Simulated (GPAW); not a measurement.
## Energy-loss spectra of ZnSe (Stilleite) at finite momentum

What would EELS show for ZnSe (Stilleite) at finite q?

Program: GPAW 26.7.0. Level of theory: DFT, LDA, plane-wave PAW (GPAW data sets), scalar-relativistic, RPA, finite momentum transfer. Results are calculated unless marked as measured.

**1. The starting structure**

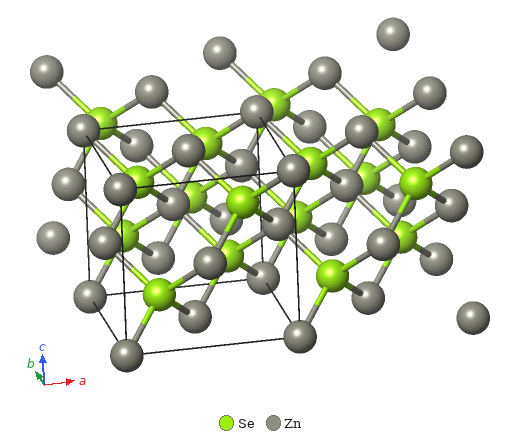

The cell as given, slightly off an axis (selenium green, zinc grey). 2×2×1 cells are drawn. This picture shows the conventional cell, with its axes. Bonds to atoms that aren't drawn are left out. Some periodic images of atoms are drawn too.

**2. Ground state**

First the ground state: is it a metal or has it a gap?

This step: DFT, LDA, plane-wave PAW (GPAW data sets), scalar-relativistic, ground state (GPAW 26.7.0).

File gs.py:

```python
from ase import Atoms
from ase.dft.bandgap import bandgap
from gpaw import GPAW, PW, FermiDirac

atoms = Atoms(['Se', 'Zn'],
              cell=[[0.000000000000, 2.833800000000, 2.833800000000],
                    [2.833800000000, 0.000000000000, 2.833800000000],
                    [2.833800000000, 2.833800000000, 0.000000000000]],
              scaled_positions=[[0.750000000000, 0.750000000000, 0.750000000000],
                                [0.000000000000, 0.000000000000, 0.000000000000]],
              pbc=[True, True, True])
atoms.calc = GPAW(mode=PW(500), xc='LDA', kpts={'size': (7, 7, 7), 'gamma': True},
                  occupations=FermiDirac(0.05), maxiter=150, txt='gs.txt')
print('energy (eV)', atoms.get_potential_energy())
print('Fermi level (eV)', atoms.calc.get_fermi_level())
print('valence electrons', atoms.calc.get_number_of_electrons())
print('gap (eV)', bandgap(atoms.calc, output=None)[0])
print('direct gap (eV)', bandgap(atoms.calc, direct=True, output=None)[0])
atoms.calc.write('gs.gpw')
```

On the command line:

```console
$ OMP_NUM_THREADS=1 python gs.py
```

Numbers of over 12 decimals in the logs are rounded to 6 here.

Log:

```text
__  _  _
 | _ |_)|_||  |
 |__||  | ||/\| - 26.7.0

Versions:
  Python: 3.12.14
  ASE:    3.29.0
  Numpy:  2.5.5
  Scipy:  1.18.1
  Libxc:  7.0.0

Input parameters:
  mode=PW(ecut=500.0),
  kpts=MonkhorstPack(size=(7, 7, 7), gamma=True),
  maxiter=150,
  occupations=Occupations(name='fermi-dirac', width=0.05, fixmagmom=False),
  xc=XC(name='LDA')

Diagonalizing LCAO Hamiltonian
Converting LCAO to pw mode

[...]
|          1 |        -3.075 |     2.000 |
|          2 |        -3.075 |     2.000 |
[...]
|         11 |         9.269 |     0.000 |
|         12 |         9.269 |     0.000 |

Gap: 1.044 eV
Transition (v -> c):
  (s=0, k=0, n=8, [0.00, 0.00, 0.00]) -> (s=0, k=0, n=9, [0.00, 0.00, 0.00])
No difference between direct/indirect transitions

--- standard output ---
energy (eV) -7.437766
Fermi level (eV) 4.104614
valence electrons 18.0
gap (eV) 1.044386
direct gap (eV) 1.044386
[key lines of the parts left out:]
Converged in 9 steps
Free energy:      -7.437766
dipole moment: (-7.137800, -7.137800, -7.137800)  # |e|*Ang
```

Elapsed: 7.9 s, on 1 thread of Arm Neoverse V1, shared host; peak memory 0.13 GiB.

Numbers from this step:

* energy: -7.438 eV
* Fermi energy: 4.105 eV
* gap on the k-mesh: 1.044 eV
* direct gap on the mesh: 1.044 eV
* electrons: 18

There is a gap, 1.04 eV on this mesh (points off the mesh can give less).

**3. Bands for the response**

At the fixed density, many empty bands are solved on the mesh of the response, since the spectrum sums over them.

This step: DFT, LDA, plane-wave PAW (GPAW data sets), scalar-relativistic, bands at fixed density (GPAW 26.7.0).

File nscf.py:

```python
from ase.dft.bandgap import bandgap
from gpaw import GPAW, FermiDirac

calc = GPAW('gs.gpw').fixed_density(kpts={'size': (12, 12, 12), 'gamma': True}, nbands=39, convergence={'bands': 33},
                                    occupations=FermiDirac(0.001), txt='nscf.txt')
print('gap (eV)', bandgap(calc, output=None)[0])
print('direct gap (eV)', bandgap(calc, direct=True, output=None)[0])
print('top band over the Fermi level (eV)', min(calc.get_eigenvalues(kpt=k)[32] for k in range(len(calc.get_ibz_k_points()))) - calc.get_fermi_level())
calc.write('full.gpw', mode='all')
```

On the command line:

```console
$ OMP_NUM_THREADS=1 python nscf.py
```

Log:

```text
Diagonalizing LCAO Hamiltonian
Converting LCAO to pw mode
convergence criteria:
- Maximum integral of absolute [eigenst]ate change: 4e-08 eV^2 / valence electron
maximum number of iterations: 150

SCF iterations
|iter     |      energy | eigst |  dens |
|iter:   1||             | +3.55 |       |
|iter:   2||             | +2.31 |       |
|iter:   3||             | +1.42 |       |
[...]
|iter:  26||             | -6.98 |       |
|iter:  27||             | -7.18 |       |
|iter:  28||             | -7.53c|       |
SCF steps: 28
  __  _  _
 | _ |_)|_||  |
 |__||  | ||/\| - 26.7.0

Versions:
  Python: 3.12.14
  ASE:    3.29.0
  Numpy:  2.5.5
  Scipy:  1.18.1
  Libxc:  7.0.0

Input parameters:
  mode=PW(ecut=500.0),
  convergence={'bands': 33},
  gpts=array([21, 21, 21]),
  kpts=MonkhorstPack(size=(12, 12, 12), gamma=True),
  maxiter=150,
  nbands=39,
  occupations=Occupations(name='fermi-dirac', width=0.001, fixmagmom=False),
  parallel={},
  xc=XC(name='LDA')

--- standard output ---
gap (eV) 1.044386
direct gap (eV) 1.044386
top band over the Fermi level (eV) 29.862500
```

The job ended after 2.7 min (1 thread; peak memory 0.21 GiB).

**4. Loss at finite momentum**

At finite momentum transfer the loss function −Im 1/ε shows plasmons and single-particle transitions.

This step: DFT, LDA, plane-wave PAW (GPAW data sets), scalar-relativistic, RPA, finite momentum transfer (GPAW 26.7.0).

File eels.py:

```python
import numpy as np
from gpaw.response.df import DielectricFunction

df = DielectricFunction('full.gpw', frequencies={'type': 'nonlinear', 'domega0': 0.03, 'omega2': 8},
                        ecut=50,
                        eta=0.1,
                        nbands=33,
                        txt='df.txt')
for i, q_c in enumerate([[0.0000000000, 0.0833333333, 0.0000000000], [0.0000000000, 0.2500000000, 0.0000000000], [0.0000000000, 0.5000000000, 0.0000000000]]):
    df.get_eels_spectrum(xc='RPA', q_c=np.array(q_c), filename=f'eels_{i}.csv')
```

On the command line:

```console
$ OMP_NUM_THREADS=1 python eels.py
```

Log:

```text
Using integrator: PointIntegrator
NonLinearFrequencyDescriptor(from 0.000 to 52.646 eV, 472 points)
Nonperiodic BCs:  [False False False]
Using integrator: PointIntegrator
NonLinearFrequencyDescriptor(from 0.000 to 52.646 eV, 472 points)
Nonperiodic BCs:  [False False False]

Calculating chi0 body with:
    Ground state adapter containing:
    Number of spins: 1
    Number of kpoints: 1728
    Number of irreducible kpoints: 72
    Number of completely occupied states: 9
    Number of partially occupied states: 9

    Linear response parametrization:
    q_c: [0.0, 0.0833333333, 0.0]
    Number of frequency points: 472
    Planewave cutoff: 50.0
    Number of bands: 33
    Number of planewaves: 36
    Broadening (eta): 0.1

Integrating chi0 body.

Symmetries of q_c:
    Direct symmetries (Uq -> q): 6
    Indirect symmetries (TUq -> q): 0
In total 6 allowed symmetries.

364 groups of equivalent kpoints. 78.935185% reduction.

Integral kind: spectral function
```

The job ended after 51 s (1 thread; peak memory 0.25 GiB).

This step gave:

- centre of weight of the strongest loss peak in the window: 16.40 eV

The loss function −Im 1/ε(q,E) has structure finer than the step of the table below, so its rows give means over 2 eV, whole bins alone (the curve runs from 0 to 29.7 eV). Peaks (eV: height): q = 0.16 Å⁻¹ 15.6: 2.14, 17.4: 2.09; q = 0.48 Å⁻¹ 15.3: 1.65, 17.5: 1.79; q = 0.96 Å⁻¹ 19.8: 1.14, 21.6: 1.24.

The momentum lies along (0.58, -0.58, 0.58); shown as far as the bands summed reach, 30 eV. Table of loss function −Im 1/ε(q,E) by energy loss; means over each step:

| energy loss (eV) | q = 0.16 Å⁻¹ | q = 0.48 Å⁻¹ | q = 0.96 Å⁻¹ |
| --- | --- | --- | --- |
| 2 | 0.0181 | 0.00366 | 0.00159 |
| 4 | 0.0674 | 0.0374 | 0.0122 |
| 6 | 0.127 | 0.105 | 0.0567 |
| 8 | 0.201 | 0.174 | 0.133 |
| 10 | 0.384 | 0.335 | 0.213 |
| 12 | 0.639 | 0.554 | 0.387 |
| 14 | 1.25 | 1.01 | 0.566 |
| 16 | 1.86 | 1.43 | 0.640 |
| 18 | 1.48 | 1.51 | 0.995 |
| 20 | 1.18 | 1.22 | 1.05 |
| 22 | 0.968 | 1.08 | 1.14 |
| 24 | 0.695 | 0.778 | 1.03 |
| 26 | 0.561 | 0.659 | 0.915 |
| 28 | 0.464 | 0.481 | 0.660 |

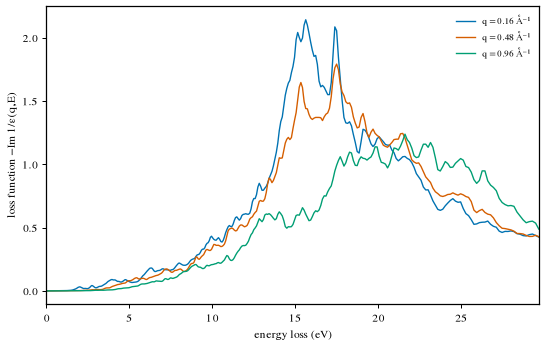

Loss function −Im 1/ε(q,E) against energy loss.

**5. Loss with ALDA**

The adiabatic LDA kernel adds short-range exchange and correlation to the response; in crystals it binds no excitons.

This step: DFT, LDA, plane-wave PAW (GPAW data sets), scalar-relativistic, linear-response TDDFT with the ALDA kernel, finite momentum transfer (GPAW 26.7.0).

File eels.py:

```python
import numpy as np
from gpaw.response.df import DielectricFunction

df = DielectricFunction('full.gpw', frequencies={'type': 'nonlinear', 'domega0': 0.03, 'omega2': 8},
                        ecut=50,
                        eta=0.1,
                        nbands=33,
                        txt='df.txt')
for i, q_c in enumerate([[0.0000000000, 0.2500000000, 0.0000000000], [0.0000000000, 0.5000000000, 0.0000000000]]):
    df.get_eels_spectrum(xc='ALDA', q_c=np.array(q_c), filename=f'eels_{i}.csv')
```

On the command line:

```console
$ OMP_NUM_THREADS=1 python eels.py
```

Log:

```text
Using integrator: PointIntegrator
NonLinearFrequencyDescriptor(from 0.000 to 52.646 eV, 472 points)
Nonperiodic BCs:  [False False False]
Using integrator: PointIntegrator
NonLinearFrequencyDescriptor(from 0.000 to 52.646 eV, 472 points)
Nonperiodic BCs:  [False False False]

Calculating chi0 body with:
    Ground state adapter containing:
    Number of spins: 1
    Number of kpoints: 1728
    Number of irreducible kpoints: 72
    Number of completely occupied states: 9
    Number of partially occupied states: 9

    Linear response parametrization:
    q_c: [0.0, 0.25, 0.0]
    Number of frequency points: 472
    Planewave cutoff: 50.0
    Number of bands: 33
    Number of planewaves: 37
    Broadening (eta): 0.1

Integrating chi0 body.

Symmetries of q_c:
    Direct symmetries (Uq -> q): 6
    Indirect symmetries (TUq -> q): 0
In total 6 allowed symmetries.

364 groups of equivalent kpoints. 78.935185% reduction.

Integral kind: spectral function
```

Elapsed: 34 s, on 1 thread; peak memory 0.45 GiB.

Numbers from this step:

| Quantity | Value |
| --- | --- |
| centre of weight of the strongest loss peak in the window | 17.84 eV |

The loss function −Im 1/ε(q,E) has structure finer than the step of the table below, so its rows give means over 2.5 eV, whole bins alone (the curve runs from 0 to 29.7 eV). Peaks (eV: height): q = 0.48 Å⁻¹ 15.34: 1.69, 17.50: 1.88; q = 0.96 Å⁻¹ 19.81: 1.22, 21.62: 1.37.

The momentum lies along (0.58, -0.58, 0.58); shown as far as the bands summed reach, 30 eV. Loss function −Im 1/ε(q,E) against energy loss; means over each step:

| energy loss (eV) | q = 0.48 Å⁻¹ | q = 0.96 Å⁻¹ |
| --- | --- | --- |
| 2.5 | 0.00742 | 0.00321 |
| 5.0 | 0.0763 | 0.0368 |
| 7.5 | 0.158 | 0.129 |
| 10.0 | 0.352 | 0.254 |
| 12.5 | 0.661 | 0.515 |
| 15.0 | 1.34 | 0.627 |
| 17.5 | 1.54 | 0.973 |
| 20.0 | 1.29 | 1.14 |
| 22.5 | 1.04 | 1.21 |
| 25.0 | 0.751 | 1.01 |
| 27.5 | 0.515 | 0.707 |

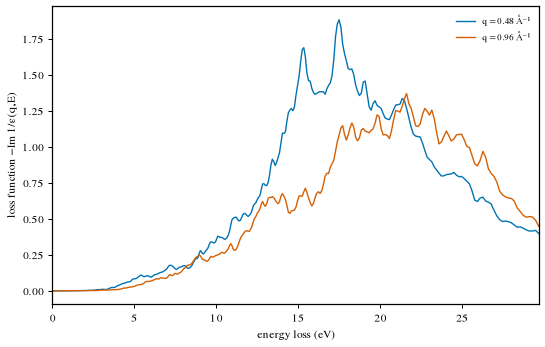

Loss function −Im 1/ε(q,E) against energy loss.

**6. Summary of results**

```yaml
centre_of_weight_of_the_strongest_loss_peak_in_the_window: 16.4 eV
centre_of_weight_of_the_strongest_loss_peak_in_the_window: 17.8 eV
```

What this shows: At q = 0.16 Å⁻¹ the loss function has distinct maxima near 15.6 eV, 17.4 eV, 19.1 eV and 24.5 eV. Heights and fine structure depend on the k-mesh and the broadening typed. The window ends at 30 eV, and stronger loss can lie above it. Excitons are missing, and the LDA gap sets the onset of loss too low as a rule.

[Machine, clock and banner lines and Python warnings are left out of the logs.]

[Logs are printed without paths, hosts, clocks, repeated set-up lines and the standing remarks that a program may print on its own settings, such as how far it seeks lower states.]

[Hosts, paths, dates, database ids (printed as entryN), source tags and the programs' standing remarks are cut or masked in the printed files.]
